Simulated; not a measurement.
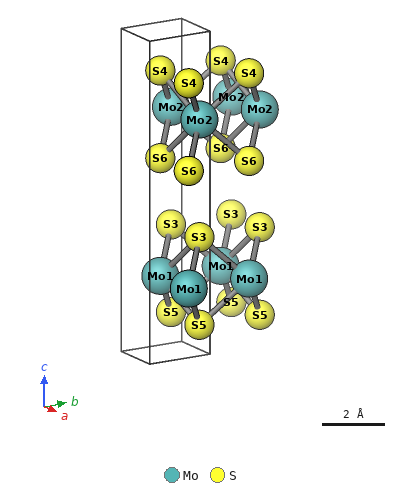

*The structure as given in the input (ball-and-stick view of the cell of the calculation, repeated 2 × 2 × 1, seen slightly off an axis; atoms are numbered from 1 in the order of the input).*

**Single-point calculation, with input and output: MoS2**

- system: MoS2 (6 atoms in the cell)
- method: DFT LDA+D3(BJ), scalar-relativistic, plane waves, PAW, PAW set soft_1, no spin polarisation

The structure derives from a Materials Project entry. Figures and captions count atoms from 1; the log counts them from 0 in places.

Log
```
Warning: [file] the record states the generating functional pbe (its physics header spells it `PBE`), which answers neither for hamiltonian.xc's functional nor for the lda family's — results may be inconsistent (PPs are generated against a specific XC)
Warning: [file] the record states the generating functional pbe (its physics header spells it `PBE`), which answers neither for hamiltonian.xc's functional nor for the lda family's — results may be inconsistent (PPs are generated against a specific XC)
Warning: the engine holds no damping parameters fitted to this dispersion correction and functional, so the run takes those fitted to pbe (hamiltonian.dispersion, under Limitations)
Engine: dft, aarch64-unknown-linux-gnu
Pseudopotentials: kind: paw
Pseudopotential: Mo, paw, valence charge 14, recommended cutoff 420 eV (normal), [file]
Pseudopotential: S, paw, valence charge 6, recommended cutoff 420 eV (normal), [file]
Functional definition: SPW92
  exchange = slater_x
  correlation = pw_c
Crystal: 6 atoms, lattice volume = 80.970 Å³
Basis set: ecut = 420 eV, 1559 PW (Γ)
Bands: 32, of which v1, the nominal top of the filled ones, is band 26 counted from 1 (25 counted from 0)
Symmetry: 12 space group operations
Space group: P-3m1 (ITA 164), of the structure as read, at distance tolerance 4.3e-5 Å
k-points: 69 of 576
Non-local potential: Mo, projectors of the file, l = 0: 3, l = 1: 2, l = 2: 2, l = 3: 1
Non-local potential: S, projectors of the file, l = 0: 2, l = 1: 2, l = 2: 1
PAW form: soft (Blöchl's): semilocal exchange-correlation on the pseudo side does not see the compensation charge
PAW frozen core: Mo, regenerated for the run's functional, and the local potential with it (the file was generated under x = pbe(κ = 0.804, μ = 0.2195149727645171), c = pbe(β = 0.06672455060314922))
PAW frozen core: S, regenerated for the run's functional, and the local potential with it (the file was generated under x = pbe(κ = 0.804, μ = 0.2195149727645171), c = pbe(β = 0.06672455060314922))
PAW one-centre angular grid: Mo, 590 points (default); XC on 64 Gauss nodes
PAW one-centre angular grid: S, 110 points (default); XC on 64 Gauss nodes
Initial density: superposition of atomic densities (chi_scale 0.1, normalization cell, long waves kept (reshape's long-wave potential 0.03 eV rms))
Initial wavefunctions: pseudopotential atomic-orbital guess
Functional: x = slater, c = lda
SCF iter   1: F=—  HF=-13172.789427 eV  |F-HF|=—  |Δ(HF+E_count)|=         —  Δρ=6.71e-2  dr2=5.08e0  ethr=3.10e-3  ⟨swp⟩=9.4  Hψ=12299  notcnv=0
preconditioner: auto → Resta (q_TF=auto, 2.534 Å⁻¹)  ε∞=8.0  [insulator: Δε(μ)=0.160 eV  Ē_g=9.367 eV  σ=0.050 eV  W_gap=0.51  n_scr=26 (ndim 8)  ℏωp=24.8 eV  f_vac=0.000  D(μ)=0.25/eV (n_scr^D=2)  ε∞_Penn≈8.0]
SCF iter   2: F=—  HF=-13171.449934 eV  |F-HF|=—  |Δ(HF+E_count)|=    1.34e0  Δρ=3.47e-2  dr2=1.44e0  ethr=3.10e-3  ⟨swp⟩=2.6  Hψ=4124  notcnv=0  defer=104
SCF iter   3: F=—  HF=-13170.973422 eV  |F-HF|=—  |Δ(HF+E_count)|=   4.77e-1  Δρ=5.22e-3  dr2=2.38e-2  ethr=2.76e-3  ⟨swp⟩=3.0  Hψ=3734  notcnv=0  defer=105
SCF iter   4: F=—  HF=-13170.967556 eV  |F-HF|=—  |Δ(HF+E_count)|=   5.87e-3  Δρ=1.09e-3  dr2=1.66e-3  ethr=4.58e-5  ⟨swp⟩=2.2  Hψ=3750  notcnv=0  defer=107
SCF iter   5: F=—  HF=-13170.967392 eV  |F-HF|=—  |Δ(HF+E_count)|=   1.65e-4  Δρ=2.76e-4  dr2=4.37e-5  ethr=3.20e-6  ⟨swp⟩=2.0  Hψ=3190  notcnv=0  defer=107
SCF iter   6: F=—  HF=-13170.967406 eV  |F-HF|=—  |Δ(HF+E_count)|=   1.49e-5  Δρ=3.27e-5  dr2=7.26e-7  ethr=8.40e-8  ⟨swp⟩=2.3  Hψ=3291  notcnv=0  defer=107
SCF iter   7: F=-13170.967407 eV  HF=-13170.967407 eV  |F-HF|=1.02e-8  |Δ(HF+E_count)|=   3.56e-7  Δρ=6.89e-6  dr2=3.58e-8  ethr=1.92e-10  ⟨swp⟩=18.8  Hψ=18974  notcnv=0
SCF 1 converged in 7 iterations: F = -13170.967407 eV  dr2 = 3.58e-8
  greatest PAW one-centre occupation: 0.998 electrons in one spin orbital (limit 2), on the Mo atom at site 1 (counted from 0), in its partial waves of l = 0
SCF converged after 7 iterations
Free energy (F): -13170.967407 eV
Harris-Foulkes:  -13170.967407 eV  (|F-HF|=1.02e-8)
Internal energy: -13170.967112 eV  (E = F + TS)
E sigma→0 (E₀):  -13170.967259 eV
Entropy (-TS):   -0.000295 eV (-0.049 meV/atom)
Fermi energy:    16.598134 eV
--- Per-component energies (eV) ---
  E_band       = -82.619691
  E_kinetic    = 1319.108132
  E_local      = -3085.694106  (includes V_loc(G=0)·N_el)
  E_nonlocal   = 453.294688
  E_hartree    = 1198.324548
  E_xc         = -721.509174
  E_vxc        = -794.203111  (∫ρ·V_xc dr)
  E_paw        = -8510.947268  (= ΣΔE_a)
  E_vpaw       = -371.774745  (= ΣTr[D̂ρ^β])
  E_aug_tail   = 0.000107  (compensation charges beyond the density's cutoff)
  E_ewald      = -3821.698763
  E_disp       = -3.403697  (pairwise vdW)
  E_core_change = 1.558422  (= ΣΔE_core)
  E_smearing   = -0.000295  (= −TS)
  E_closure    = -0.000000  (closes the sum)
  Σ components = -13170.967407   (vs F -13170.967407, Δ=0.00e0)
--- Forces (eV/Å), atoms counted from 1 ---
  atom   1  Mo    -0.00000000     0.00000000     0.00150725
  atom   2  Mo     0.00000000    -0.00000000    -0.00150725
  atom   3  S      0.00000000     0.00000000     3.72751996
  atom   4  S      0.00000000    -0.00000000     3.71973959
  atom   5  S     -0.00000000     0.00000000    -3.71973959
  atom   6  S     -0.00000000    -0.00000000    -3.72751996
  max |Σ_I F_I| component: 1.50e-17 eV/Å
--- Stress (GPa, compression-positive) ---
       36.849523       0.000000       0.000000
        0.000000      36.849523      -0.000000
        0.000000      -0.000000      52.606178
  P = ⅓ Tr σ = 42.1017 GPa (421.017 kbar)
--- Band table (eV; the first three rows and the last of 69) ---
  k-point 0: bands = ["-45.4092", "-45.4092", "-19.8948", "-19.8930", "-19.3448", "-19.3448", "-19.3448", "-19.3448", "-0.8694", "0.0011", "0.7224", "2.2811", "6.9526", "9.1476", "11.3179", "11.5813", "11.5813", "11.6128", "11.6128", "13.0500", "13.0500", "13.2101", "13.2101", "14.1673", "15.8194", "16.7812", "18.3560", "18.3560", "18.3680", "18.3680", "18.6414", "18.6414"]
  k-point 1: bands = ["-45.4092", "-45.4092", "-19.8945", "-19.8933", "-19.3448", "-19.3448", "-19.3448", "-19.3448", "-0.7939", "-0.2452", "1.0516", "2.0810", "7.2175", "8.6854", "11.5856", "11.5856", "11.6079", "11.6079", "11.8279", "13.0731", "13.0731", "13.1863", "13.1863", "13.7009", "16.0933", "16.7095", "18.3373", "18.3373", "18.3438", "18.3438", "18.7683", "18.7683"]
  k-point 2: bands = ["-45.4092", "-45.4092", "-19.8939", "-19.8939", "-19.3448", "-19.3448", "-19.3448", "-19.3448", "-0.5765", "-0.5725", "1.5995", "1.6034", "7.8799", "7.8843", "11.5963", "11.5963", "11.5964", "11.5964", "12.7792", "12.7815", "13.1290", "13.1290", "13.1298", "13.1298", "16.4749", "16.4813", "18.3251", "18.3251", "18.3257", "18.3257", "19.0183", "19.0183"]
  k-point 68: bands = ["-45.2913", "-45.2913", "-19.9974", "-19.9974", "-19.8751", "-19.8751", "-19.6760", "-19.6760", "2.4693", "2.4693", "2.7122", "2.7122", "7.9719", "7.9740", "9.1651", "9.1651", "9.9600", "9.9623", "10.1494", "10.1494", "12.4292", "12.4292", "12.7243", "12.7243", "14.7355", "14.7371", "17.0854", "17.0854", "18.1345", "18.1390", "19.6865", "19.6865"]
```

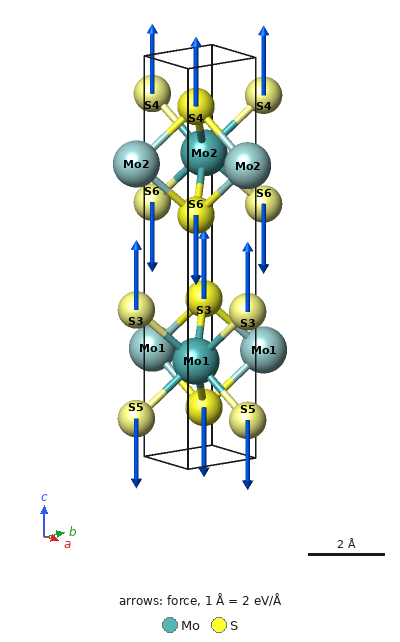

*Forces on the atoms as blue arrows (ball-and-stick view of the cell of the calculation, seen slightly off an axis; neighbours outside the cell are drawn fainter; atoms are numbered from 1 in the order of the input); the smallest are left out.*

The largest act on S3, S6 (3.73 eV/Å); S4, S5 (3.72 eV/Å). The geometry is not a stationary point of this energy.

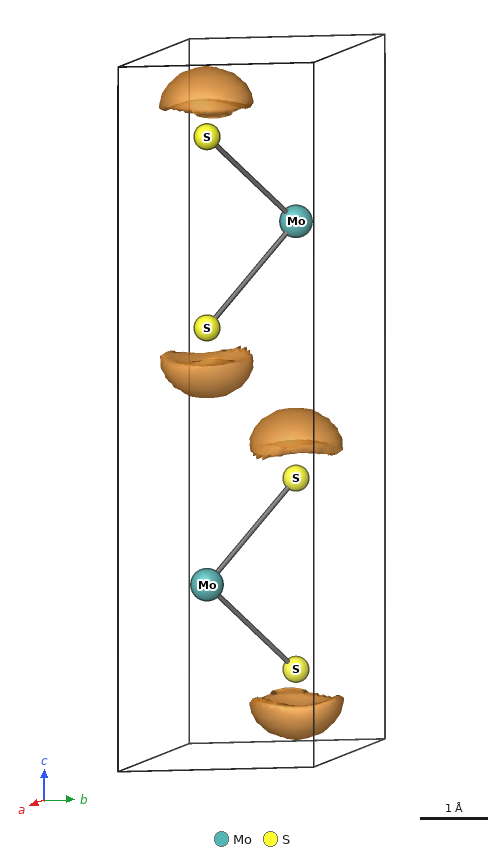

*Isosurface of the electron localisation function at 0.85 (orange), seen slightly off an axis. Core shells and regions of very low density are left out. Sticks mark near contacts. The outline is the cell set on symmetry axes.*

Profiles from the grid: Mo–S (2.24 Å): the ELF is about 0.45 at the midpoint. In a PAW calculation such maps are meaningful between the atoms, not at the nuclei.

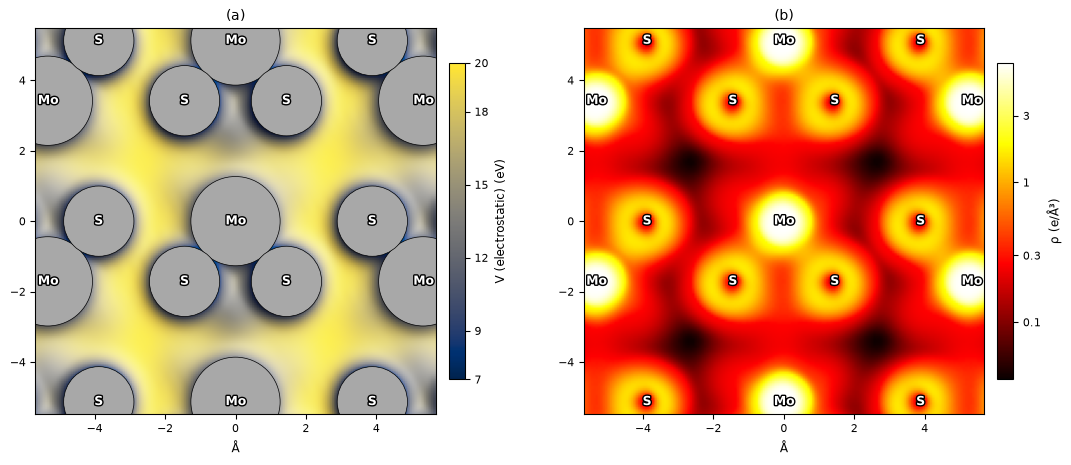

*(a) electrostatic potential energy of an electron; (b) valence pseudo-density on the (110) plane of the conventional cell. Grey discs, where drawn, cover atomic cores.*

The section cuts through Mo and S sites. Mo–S (2.24 Å): ρ is about 0.81 e/Å³ halfway. Away from the nuclei the density in this plane falls to 0.04 e/Å³ at its lowest. Outside the cores the potential energy rises away from the atoms and is highest about 2.1 Å from the nearest atoms; outside the discs it spans about 13 eV, and its zero is arbitrary.

This output came from the following input.

Input file
```yaml
crystal:
  lattice:
    - [2.9615, 0.0, 0.0]
    - [-1.48075, 2.5647342333, 0.0]
    - [0.0, 0.0, 10.6603]
  atoms:
    - { symbol: Mo, position: [0.6666666667, 0.3333333333, 0.2499200407] }
    - { symbol: Mo, position: [0.3333333333, 0.6666666667, 0.7500799593] }
    - { symbol: S, position: [0.3333333333, 0.6666666667, 0.3856050829] }
    - { symbol: S, position: [0.6666666667, 0.3333333333, 0.8857676408] }
    - { symbol: S, position: [0.3333333333, 0.6666666667, 0.1142323592] }
    - { symbol: S, position: [0.6666666667, 0.3333333333, 0.6143949171] }
basis:
  ecutwfc: 420
kpoints:
  mp_grid: { grid: [12, 12, 4] }
hamiltonian:
  xc: lda
  pseudopotentials: { kind: paw, paw: { folder: soft_1 } }
  dispersion: d3bj
scf:
  occupations: { method: gaussian, width: 0.05 }
output:
  forces: true
  stress: true
  eigenvalues: true
  write_density: true
  write_potential: true
  elf: true
  volumetric_format: npy
```

Launch command:
```bash
dft run input.yaml --threads 4 --pin off --max-ram 8192MiB --backend cpu --events-out ev --progress --plain --runs-dir out
```

Summary

| quantity | value |
| --- | --- |
| outcome | converged |
| space group (tolerance 0.01 Å) | P6₃/mmc (194) |
| electrons treated | 52 |
| free energy | −13170.9674 eV |
| Fermi energy | 16.598 eV |
| gap on the k-point mesh | none (metallic) |
| pressure | 42.10 GPa |
| largest force (length of the vector) | 3.728 eV/Å |
| hardware | 4 threads of Arm Neoverse N1, 98 GiB of memory available, shared host |
| wall time | 6.6 s (CPU time 24 s) |
| peak memory | 0.43 GiB |

Notes on the run: the PAW datasets were made with another functional; the dispersion correction has no parameters fitted for this combination and takes those fitted for PBE. The cell is under a pressure of 42 GPa at this level, so it is not at its equilibrium volume.
